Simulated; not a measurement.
**Ta_Si (+1) in a 72-atom cell of SiO2 (P3_121)**

How does the lattice of SiO2 (P3_121) respond to Ta_Si at charge +1, and which states lie at the filling edge? The model is a cell of 72 host atoms with 1 Si taken out and 1 Ta put in.

Calculated with an electronic-structure code; plane-wave PAW DFT, r2SCAN; relaxation and single points of a defect supercell at fixed charge in a uniform background.

**1. Set-up**

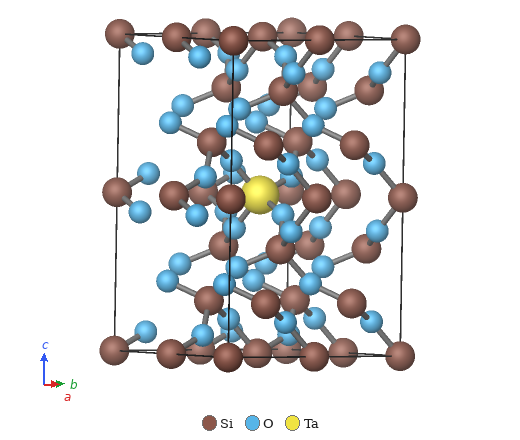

The starting structure, seen slightly off an axis (silicon brown, oxygen blue, tantalum yellow). Bonds to atoms that aren't drawn are left out. Some periodic images of atoms are drawn too.

The cell holds 72 atoms: 23 Si, 48 O and 1 Ta. Cell: a = 9.842 Å, b = 9.842 Å, c = 10.833 Å, α = 90.0°, β = 90.0°, γ = 120.0°. It derives from SiO2 (space group P3_121). Nearest the centre at fractional (0.266, 0.266, 0.500): Ta10 at 0.00 Å, O9 at 1.61 Å, O14 at 1.61 Å, O16 at 1.62 Å, O4 at 1.62 Å, Si30 at 3.06 Å, Si38 at 3.06 Å, Si12 at 3.06 Å. The cell carries charge +1.

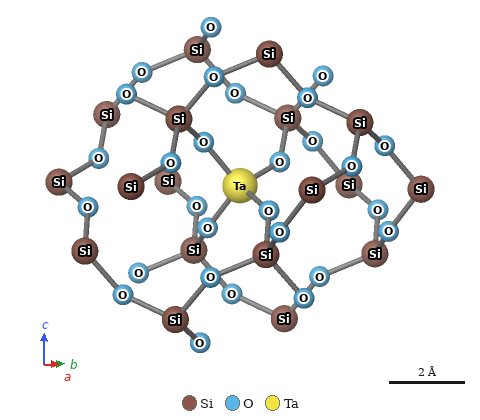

The atoms within 5 Å of the centre.

As a file:

```xyz
72
Lattice="9.8422 0.0000 0.0000 -4.9211 8.5236 0.0000 0.0000 0.0000 10.8331" Properties=species:S:1:pos:R:3 pbc="T T T"
Si    1.3066    2.2631    0.0000
Si   -1.1539    1.9987    3.6110
Si    2.3079    0.0000    1.8055
O     0.3072    1.7610    4.2497
O     0.7818    3.6474    0.6387
O    -1.0891    3.1152    2.4442
O     1.3715    1.1466    1.1668
O     3.2424    0.6144    2.9723
O     2.7678    2.5008    4.7778
Ta    1.3066    2.2631    5.4165
Si   -1.1539    1.9987    9.0276
Si    2.3079    0.0000    7.2220
O     0.3072    1.7610    9.6663
O     0.7818    3.6474    6.0552
O    -1.0891    3.1152    7.8608
O     1.3715    1.1466    6.5833
O     3.2424    0.6144    8.3889
O     2.7678    2.5008   10.1944
Si   -1.1539    6.5249    0.0000
Si   -3.6145    6.2605    3.6110
Si   -0.1527    4.2618    1.8055
O    -2.1533    6.0228    4.2497
O    -1.6787    7.9092    0.6387
O    -3.5496    7.3770    2.4442
O    -1.0891    5.4084    1.1668
O     0.7818    4.8762    2.9723
O     0.3072    6.7626    4.7778
Si   -1.1539    6.5249    5.4165
Si   -3.6145    6.2605    9.0276
Si   -0.1527    4.2618    7.2220
O    -2.1533    6.0228    9.6663
O    -1.6787    7.9092    6.0552
O    -3.5496    7.3770    7.8608
O    -1.0891    5.4084    6.5833
O     0.7818    4.8762    8.3889
O     0.3072    6.7626   10.1944
Si    6.2277    2.2631    0.0000
Si    3.7672    1.9987    3.6110
Si    7.2290    0.0000    1.8055
O     5.2283    1.7610    4.2497
O     5.7029    3.6474    0.6387
O     3.8320    3.1152    2.4442
O     6.2926    1.1466    1.1668
O     8.1635    0.6144    2.9723
O     7.6889    2.5008    4.7778
Si    6.2277    2.2631    5.4165
Si    3.7672    1.9987    9.0276
Si    7.2290    0.0000    7.2220
O     5.2283    1.7610    9.6663
O     5.7029    3.6474    6.0552
O     3.8320    3.1152    7.8608
O     6.2926    1.1466    6.5833
O     8.1635    0.6144    8.3889
O     7.6889    2.5008   10.1944
Si    3.7672    6.5249    0.0000
Si    1.3066    6.2605    3.6110
Si    4.7684    4.2618    1.8055
O     2.7678    6.0228    4.2497
O     3.2424    7.9092    0.6387
O     1.3715    7.3770    2.4442
O     3.8320    5.4084    1.1668
O     5.7029    4.8762    2.9723
O     5.2283    6.7626    4.7778
Si    3.7672    6.5249    5.4165
Si    1.3066    6.2605    9.0276
Si    4.7684    4.2618    7.2220
O     2.7678    6.0228    9.6663
O     3.2424    7.9092    6.0552
O     1.3715    7.3770    7.8608
O     3.8320    5.4084    6.5833
O     5.7029    4.8762    8.3889
O     5.2283    6.7626   10.1944
```

Screening for the image-charge correction: ε∞ = (2.49, 2.49, 2.52), ε0 = (4.64, 4.64, 4.86), computed on the host (DFPT, PBEsol, on the r2SCAN cell), and a cell off the functional's own equilibrium shifts the ionic part.

The cell's shortest repeat is 9.8 Å.

**2. Relaxation, r2SCAN**

Random displacements of about 0.05 Å break the site symmetry at the start, so that the relaxation can reach a distorted minimum if there is one. Forces are taken at one point at (¼, ¼, ¼). The cell holds 1 electron fewer than the neutral one, with a uniform background that keeps it neutral on the whole.

Input file qp1.relax/input.yaml:

```yaml
crystal:
  lattice:
    - [4.92110207, 0.0, 0.0]
    - [-2.46055103, 4.2617994, 0.0]
    - [0.0, 0.0, 5.41653476]
  atoms:
    - { symbol: Si, position: [0.53102872, 0.53102872, 0.0] }
    - { symbol: Si, position: [0.0, 0.46897128, 0.66666667] }
    - { symbol: Si, position: [0.46897128, 0.0, 0.33333333] }
    - { symbol: O, position: [0.26903805, 0.413213, 0.78458424] }
    - { symbol: O, position: [0.586787, 0.85582505, 0.11791757] }
    - { symbol: O, position: [0.14417495, 0.73096195, 0.4512509] }
    - { symbol: O, position: [0.413213, 0.26903805, 0.21541576] }
    - { symbol: O, position: [0.73096195, 0.14417495, 0.5487491] }
    - { symbol: O, position: [0.85582505, 0.586787, 0.88208243] }
  supercell: [2, 2, 2]
  defects: [{ substitution: { at: 9, symbol: Ta } }]
total_charge: 1
basis:
  ecutwfc: 500
  xc_grid: 2
hamiltonian:
  xc: r2scan
  pseudopotentials: { kind: paw, paw: { folder: soft_1 } }
kpoints:
  mp_grid: { grid: [1, 1, 1], shift: [0.25, 0.25, 0.25] }
scf:
  occupations: { method: fixed }
  max_iter: 100
output:
  forces: true
  charged_corrections: { epsilon: [2.49, 2.49, 2.52], static_epsilon: [4.64, 4.64, 4.86] }
relax:
  f_tol: 0.02
  max_steps: 80
  random_displacement: { amplitude: 0.05, seed: 5320 }
checkpoint:
  write: "../qp1.relax.run"
  compress: false
  write_wavefunctions: true
  write_every: 100000
```

Command:

```bash
$ dft run input.yaml --threads 4 --pin off --max-ram 15073MiB --backend cpu --events-out ev --progress --plain --runs-dir out
```

Numbers of over 12 decimals in the logs are rounded to 6 here.

Output:

```text
[... repeated set-up lines and file paths are left out, and long positions are rounded to six places ...]
Engine: dft, aarch64-unknown-linux-gnu
Pseudopotentials: kind: paw
Pseudopotential: Si, paw, valence charge 4, recommended cutoff 500 eV (meta_gga), soft_1/Si.paw
Pseudopotential: O, paw, valence charge 6, recommended cutoff 500 eV (meta_gga), soft_1/O.paw
Pseudopotential: Ta, paw, valence charge 13, recommended cutoff 500 eV (meta_gga), soft_1/Ta.paw
Functional definition: r2SCAN
  parameter k0 = 0.174
  parameter k1 = 0.065
  parameter a1 = 4.9479
  exchange = r2scan_x(k0 = k0, k1 = k1, a1 = a1)
  correlation = r2scan_c
Crystal: 72 atoms, lattice volume = 908.797 Å³
Basis set: ecut = 500 eV, 23025 PW (Γ), exchange–correlation on 144×144×160 points (8 copies of the dense FFT grid, shifted against one another)
Bands: 268, of which v1, the nominal top of the filled ones, is band 196 counted from 1 (195 counted from 0)
Symmetry: 1 space group operations
k-points: 1
Non-local potential: Si, projectors of the file, l = 0: 2, l = 1: 2, l = 2: 1
Non-local potential: O, projectors of the file, l = 0: 2, l = 1: 2, l = 2: 1
Non-local potential: Ta, projectors of the file, l = 0: 3, l = 1: 2, l = 2: 2, l = 3: 1
PAW form: soft (Blöchl's): semilocal exchange-correlation on the pseudo side does not see the compensation charge
PAW frozen core: Si, regenerated for the run's functional (the file was generated under x = pbe(κ = 0.804, μ = 0.219515), c = pbe(β = 0.066725))
PAW frozen core: O, regenerated for the run's functional (the file was generated under x = pbe(κ = 0.804, μ = 0.219515), c = pbe(β = 0.066725))
PAW frozen core: Ta, regenerated for the run's functional (the file was generated under x = pbe(κ = 0.804, μ = 0.219515), c = pbe(β = 0.066725))
PAW one-centre angular grid: Si, 302 points (default); XC on 160 Gauss nodes
PAW one-centre angular grid: O, 302 points (default); XC on 160 Gauss nodes
PAW one-centre angular grid: Ta, 590 points (default); XC on 160 Gauss nodes
Initial density: superposition of atomic densities (chi_scale 0.1, normalization cell, long waves kept (reshape's long-wave potential 0.45 eV rms))
Initial wavefunctions: pseudopotential atomic-orbital guess
Functional: x = r2scan, c = r2scan; τ floored in thin density (d = 2e-4 eV/Å³)
SCF iter   1: F=—  HF=-52058.583907 eV  |F-HF|=—  |Δ(HF+E_count)|=         —  Δρ=1.36e-1  dr2=1.56e2  dr2_τ=1.78e1  ethr=3.10e-3  ⟨swp⟩=5.0  Hψ=873  notcnv=0  defer=70
preconditioner: auto → Resta (q_TF=auto, 2.372 Å⁻¹)  ε∞=2.6  [insulator: Δε(μ)=4.544 eV  Ē_g=18.982 eV  n_scr=212 (ndim 8)  ℏωp=24.1 eV  f_vac=0.004  ε∞_Penn≈2.6]
SCF iter   2: F=—  HF=-52019.603560 eV  |F-HF|=—  |Δ(HF+E_count)|=    3.90e1  Δρ=4.52e-2  dr2=1.09e1  dr2_τ=3.00e0  ethr=3.10e-3  ⟨swp⟩=4.0  Hψ=636  notcnv=0  defer=70
SCF iter   3: F=—  HF=-52022.220584 eV  |F-HF|=—  |Δ(HF+E_count)|=    2.62e0  Δρ=2.15e-2  dr2=2.47e0  dr2_τ=1.88e-1  ethr=2.79e-3  ⟨swp⟩=3.0  Hψ=587  notcnv=0  defer=69
SCF iter   4: F=—  HF=-52022.621706 eV  |F-HF|=—  |Δ(HF+E_count)|=   4.01e-1  Δρ=3.17e-3  dr2=5.59e-2  dr2_τ=2.13e-2  ethr=6.29e-4  ⟨swp⟩=4.0  Hψ=475  notcnv=0  defer=70
SCF iter   5: F=—  HF=-52022.644274 eV  |F-HF|=—  |Δ(HF+E_count)|=   2.26e-2  Δρ=1.16e-3  dr2=8.50e-3  dr2_τ=1.41e-3  ethr=1.42e-5  ⟨swp⟩=3.0  Hψ=399  notcnv=0  defer=70
SCF iter   6: F=—  HF=-52022.646223 eV  |F-HF|=—  |Δ(HF+E_count)|=   1.95e-3  Δρ=4.35e-4  dr2=1.27e-3  dr2_τ=1.61e-4  ethr=2.17e-6  ⟨swp⟩=2.0  Hψ=462  notcnv=0  defer=70
SCF iter   7: F=—  HF=-52022.646908 eV  |F-HF|=—  |Δ(HF+E_count)|=   6.85e-4  Δρ=9.61e-5  dr2=7.14e-5  dr2_τ=6.22e-6  ethr=3.24e-7  ⟨swp⟩=2.0  Hψ=374  notcnv=0  defer=70
SCF iter   8: F=-52022.646981 eV  HF=-52022.646983 eV  |F-HF|=1.84e-6  |Δ(HF+E_count)|=   7.52e-5  Δρ=3.51e-5  dr2=8.36e-6  dr2_τ=9.65e-7  ethr=2.55e-9  ⟨swp⟩=5.0  Hψ=977  notcnv=0
SCF 1 converged in 8 iterations: F = -52022.646981 eV  dr2 = 8.36e-6
  greatest PAW one-centre occupation: 1.000 electrons in one spin orbital (limit 2), on the Ta atom at site 9 (counted from 0), in its partial waves of l = 0
relax step   1: F+E_penalty+E_count = -52022.64698111 eV  Δ(F+E_penalty+E_count) = +0.000e0 eV  max|allowed force component| = 1.891e1 eV/Å  Δτ_max = 0.0000 Å  (8 SCF iters, dr2 threshold 1.00e-5 eV, accepted)
[... the SCF cycles and remarks between the steps are left out from here to the last step ...]
relax step   2: F+E_penalty+E_count = -52030.97245846 eV  Δ(F+E_penalty+E_count) = -8.325e0 eV  max|allowed force component| = 3.059e0 eV/Å  Δτ_max = 0.1987 Å  (6 SCF iters, dr2 threshold 1.00e-4 eV, accepted)
relax step   3: F+E_penalty+E_count = -52032.94883851 eV  Δ(F+E_penalty+E_count) = -1.976e0 eV  max|allowed force component| = 6.971e-1 eV/Å  Δτ_max = 0.2000 Å  (7 SCF iters, dr2 threshold 1.00e-4 eV, accepted)
relax step   4: F+E_penalty+E_count = -52032.96063948 eV  Δ(F+E_penalty+E_count) = -1.180e-2 eV  max|allowed force component| = 5.710e-1 eV/Å  Δτ_max = 0.1633 Å  (7 SCF iters, dr2 threshold 3.04e-5 eV, accepted)
relax step   5: F+E_penalty+E_count = -52033.02877144 eV  Δ(F+E_penalty+E_count) = -6.813e-2 eV  max|allowed force component| = 5.050e-2 eV/Å  Δτ_max = 0.0651 Å  (6 SCF iters, dr2 threshold 2.04e-5 eV, accepted)
SCF iter   1: F=—  HF=-52033.025168 eV  |F-HF|=—  |Δ(HF+E_count)|=         —  Δρ=1.10e-3  dr2=7.27e-3  dr2_τ=9.23e-2  ethr=2.69e-5  ⟨swp⟩=5.0  Hψ=537  notcnv=0  defer=70
SCF iter   2: F=—  HF=-52033.029429 eV  |F-HF|=—  |Δ(HF+E_count)|=   4.26e-3  Δρ=6.56e-4  dr2=2.72e-3  dr2_τ=1.35e-4  ethr=1.85e-6  ⟨swp⟩=2.0  Hψ=473  notcnv=0  defer=70
SCF iter   3: F=—  HF=-52033.029114 eV  |F-HF|=—  |Δ(HF+E_count)|=   3.15e-4  Δρ=2.94e-4  dr2=5.41e-4  dr2_τ=1.03e-4  ethr=6.94e-7  ⟨swp⟩=2.0  Hψ=384  notcnv=0  defer=70
SCF iter   4: F=—  HF=-52033.029052 eV  |F-HF|=—  |Δ(HF+E_count)|=   6.15e-5  Δρ=1.03e-4  dr2=4.74e-5  dr2_τ=6.11e-6  ethr=1.38e-7  ⟨swp⟩=2.0  Hψ=366  notcnv=0  defer=68
SCF iter   5: F=—  HF=-52033.029811 eV  |F-HF|=—  |Δ(HF+E_count)|=   7.58e-4  Δρ=3.92e-5  dr2=1.27e-5  dr2_τ=1.58e-6  ethr=1.21e-8  ⟨swp⟩=2.0  Hψ=379  notcnv=0  defer=66
SCF iter   6: F=—  HF=-52033.029810 eV  |F-HF|=—  |Δ(HF+E_count)|=   1.12e-6  Δρ=1.73e-5  dr2=2.15e-6  dr2_τ=2.83e-7  ethr=3.23e-9  ⟨swp⟩=2.0  Hψ=367  notcnv=0  defer=66
SCF iter   7: F=—  HF=-52033.029809 eV  |F-HF|=—  |Δ(HF+E_count)|=   5.25e-7  Δρ=6.24e-6  dr2=2.74e-7  dr2_τ=1.92e-8  ethr=5.50e-10  ⟨swp⟩=2.0  Hψ=321  notcnv=0  defer=66
SCF iter   8: F=-52033.029809 eV  HF=-52033.029809 eV  |F-HF|=1.13e-8  |Δ(HF+E_count)|=   4.24e-8  Δρ=1.74e-6  dr2=2.27e-8  dr2_τ=2.66e-9  ethr=2.55e-11  ⟨swp⟩=5.0  Hψ=846  notcnv=0
SCF 6 converged in 8 iterations: F = -52033.029809 eV  dr2 = 2.27e-8
relax step   6: F+E_penalty+E_count = -52033.02980896 eV  Δ(F+E_penalty+E_count) = -1.038e-3 eV  max|allowed force component| = 1.357e-2 eV/Å  Δτ_max = 0.0167 Å  (8 SCF iters, accepted)
NSCF: frozen V_eff on 1 k-points
the band table was solved once a step of the walk had ended and its energy, with any forces and stress, was formed, with the checks that follow a solve (1456 applications of the Hamiltonian). They found nothing against the state; [...]
iter 1 solved again at ethr=5.85e-12 eV; its pass at ethr=3.10e-3 eV (dr2=2.29e-8 eV) is discarded
SCF iter   1: F=—  HF=-52033.029809 eV  |F-HF|=—  |Δ(HF+E_count)|=         —  Δρ=1.74e-6  dr2=2.27e-8  dr2_τ=2.66e-9  ethr=5.85e-12  ⟨swp⟩=1.0  Hψ=747  notcnv=0
SCF iter   2: F=-52033.029809 eV  HF=-52033.029809 eV  |F-HF|=4.80e-10  |Δ(HF+E_count)|=  8.00e-10  Δρ=5.71e-7  dr2=2.63e-9  dr2_τ=6.94e-10  ethr=5.79e-12  ⟨swp⟩=4.0  Hψ=680  notcnv=0
SCF 7 converged in 2 iterations: F = -52033.029809 eV  dr2 = 2.63e-9
NSCF: frozen V_eff on 1 k-points
the band table was solved once a step of the walk had ended and its energy, with any forces and stress, was formed, with the checks that follow a solve (946 applications of the Hamiltonian). They found nothing against the state; [...]
SCF converged after 2 iterations
Free energy (F): -52033.029809 eV
Harris-Foulkes:  -52033.029809 eV  (|F-HF|=4.80e-10)
Internal energy: -52033.029809 eV  (E = F + TS)
E sigma→0 (E₀):  -52033.029809 eV
Fermi energy:    2.292806 eV
--- Per-component energies (eV) ---
  E_band       = -2161.864157
  E_kinetic    = 9726.358353
  E_local      = -24459.386522  (includes V_loc(G=0)·N_el)
  E_nonlocal   = 2959.582933
  E_hartree    = 8998.344135
  E_xc         = -4962.911790
  E_vxc        = -6414.866242  (∫ρ·V_xc dr)
  E_paw        = -28216.010875  (= ΣΔE_a)
  E_vpaw       = -2368.957393  (= ΣTr[D̂ρ^β])
  E_aug_tail   = 0.013499  (compensation charges beyond the density's cutoff)
  E_vtau       = 398.703379  (kinetic-family band-sum trace: ∫τ·v_τ [+ j·A + Jᵃ·Aᵃ] dr)
  E_ewald      = -16074.971871
  E_core_change = -4.047673  (= ΣΔE_core)
  E_smearing   = -0.000000  (= −TS)
  E_closure    = 0.000000  (closes the sum)
  E_deformation_potential = 12.112545  (in the stress; not in F)
  Σ components = -52033.029809   (vs F -52033.029809, Δ=0.00e0)
--- Forces (eV/Å), atoms counted from 1 ---
  atom   1  Si     0.00178837     0.00110518    -0.00347517
  atom   2  Si    -0.01350617     0.00118339    -0.00501180
  [... 1 atom left out ...]
  atom   4  O      0.00796332    -0.00392562     0.01073600
  [... 4 atoms left out ...]
  atom   9  O     -0.00291062     0.00628741     0.00396101
  atom  10  Ta    -0.00292058    -0.00620701     0.00231146
  [... 1 atom left out ...]
  atom  12  Si     0.00712936    -0.00800394     0.00583478
  [... 1 atom left out ...]
  atom  14  O      0.00695944     0.00000912    -0.00298022
  [... 1 atom left out ...]
  atom  16  O     -0.00577585     0.00437825    -0.00893692
  [... 13 atoms left out ...]
  atom  30  Si    -0.00445556    -0.00070494     0.00182906
  [... 1 atom left out ...]
  atom  32  O     -0.00237113     0.00064823    -0.00055208
  [... 5 atoms left out ...]
  atom  38  Si     0.00292297    -0.00528446    -0.00372743
  [... 34 atoms left out ...]
  max |Σ_I F_I| component: 9.65e-4 eV/Å
--- Charged-cell corrections in eV (Makov–Payne, q = +1.000 e, ε = [4.640, 4.640, 4.860]) ---
  F (periodic)     = -52033.029809  (uncorrected; the corrections below are reported, never added to it)
  E_corr1          = +0.447975  (monopole, q²α_M/2ε̄L, of the cell on which ε is isotropic)
  F Makov-Payne    = -52032.581834  (F + E_corr1; no measured alignment; for a localised charge, not one spread in a band: unchecked)
  no potential alignment in this run, which stands beside a crystal: run the host's input off dft write-host-input, and read the two finished runs by dft place-levels (neither reads a slab, a wire or a sheet, whose cell leaves a vacuum)
--- Band table (eV) ---
  k-point 0: bands = ["-66.7887", "-32.9026", "-32.8891", "-32.8644", [... 260 left out ...] "15.0167", "15.0666", "15.0879", "15.1595"]
--- Relaxed structure (6 steps of the walk, 6 accepted, 0 SCFs on fresh bases) ---
  F+E_penalty+E_count = -52033.02980896 eV   max|allowed force component| = 1.357e-2 eV/Å
  atoms:
    - { symbol: Si, position: [0.270986, 0.271148, 0.000237] }
    - { symbol: Si, position: [-0.009556, 0.233612, 0.323410] }
    [... 1 atom left out ...]
    - { symbol: O, position: [0.130381, 0.203949, 0.376403] }
    [... 4 atoms left out ...]
    - { symbol: O, position: [0.461227, 0.303907, 0.434850] }
    - { symbol: Ta, position: [0.277882, 0.277861, 0.500175] }
    [... 1 atom left out ...]
    - { symbol: Si, position: [0.233343, -0.009729, 0.676922] }
    [... 1 atom left out ...]
    - { symbol: O, position: [0.303761, 0.461108, 0.565563] }
    [... 1 atom left out ...]
    - { symbol: O, position: [0.203656, 0.130140, 0.623791] }
    [... 13 atoms left out ...]
    - { symbol: Si, position: [0.228399, 0.517135, 0.677657] }
    [... 1 atom left out ...]
    - { symbol: O, position: [0.295425, 0.936746, 0.558739] }
    [... 5 atoms left out ...]
    - { symbol: Si, position: [0.517346, 0.228665, 0.322739] }
    [... 34 atoms left out ...]
```

The job ended after 2.1 min (4 threads of Arm Neoverse V1, shared host; peak memory 2.2 GiB).

Step by step:

```tsv
step	energy less that of the first step (eV)	largest force component (eV/Å)
1	0.0000	18.9105
2	-8.3255	3.0591
3	-10.3019	0.6971
4	-10.3137	0.5710
5	-10.3818	0.0505
6	-10.3828	0.0136
```

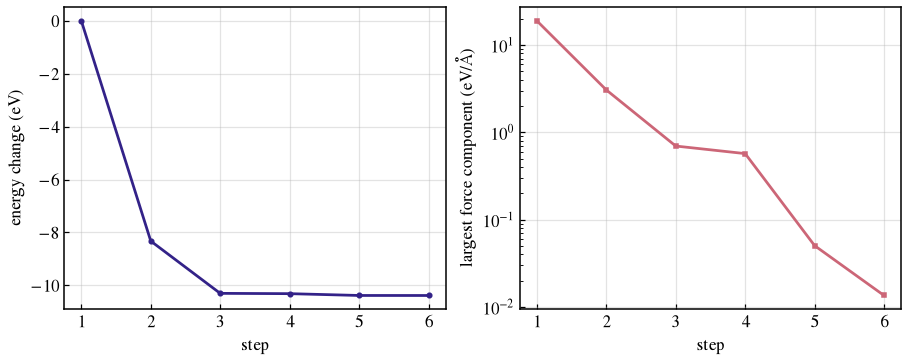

Energy and largest force along the relaxation.

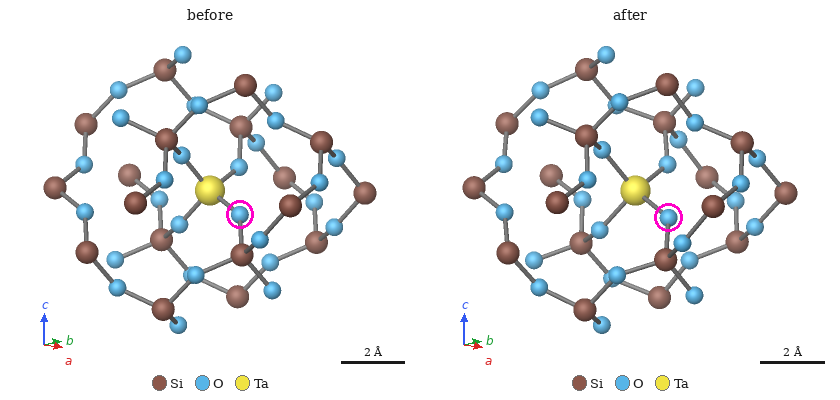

Before and after: the atoms that start within 5 Å of the centre. O9, which moves most, is ringed if it is among them.

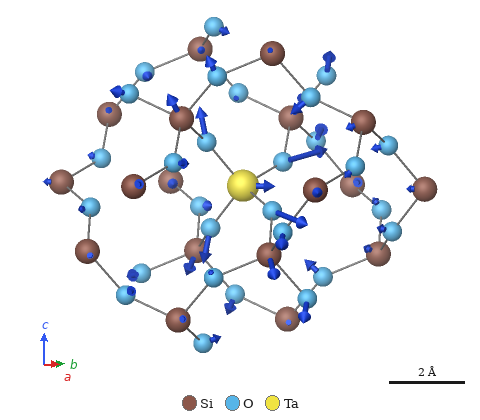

Displacements in the relaxation from the typed sites near the centre, exaggerated, the mean shift taken out; the longest in the cell stands for 0.30 Å.

The atoms that moved most (Å, from the sites as typed, ahead of the random displacement, the mean shift of all atoms taken out):

```tsv
atom	dx	dy	dz	length
O9	0.276	0.089	-0.069	0.299
O14	-0.061	0.282	0.069	0.297
Si38	0.200	-0.050	-0.117	0.237
Si30	-0.144	0.145	0.117	0.236
O40	0.167	-0.077	-0.078	0.199
O35	-0.138	0.078	0.121	0.199
O42	0.137	-0.078	-0.120	0.198
O34	-0.150	0.103	0.078	0.198
```

The largest force component ends at 0.0136 eV/Å, within the tolerance of 0.02 eV/Å. The energy fell by 10.38 eV, counted from the randomly displaced start.

Neighbours of Ta10 at the end:

```tsv
atom	distance (Å)
O14	1.833
O9	1.833
O4	1.838
O16	1.838
Si38	3.260
Si30	3.260
Si2	3.260
Si12	3.260
```

(Part 1 of 2 ends here.)

[Logs are printed without paths, hosts, clocks, repeated set-up lines and the standing remarks that a program may print on its own settings, such as how far it seeks lower states.]

[Hosts, paths, dates, database ids (printed as entryN), source tags and the programs' standing remarks are cut or masked in the printed files.]

[A defect's name tells the site on which it was built; relaxed atoms can leave that site.]

[For some hosts the program warned that the k-mesh of the response run may be too coarse for force constants and the static dielectric constant; such warnings are not shown here.]
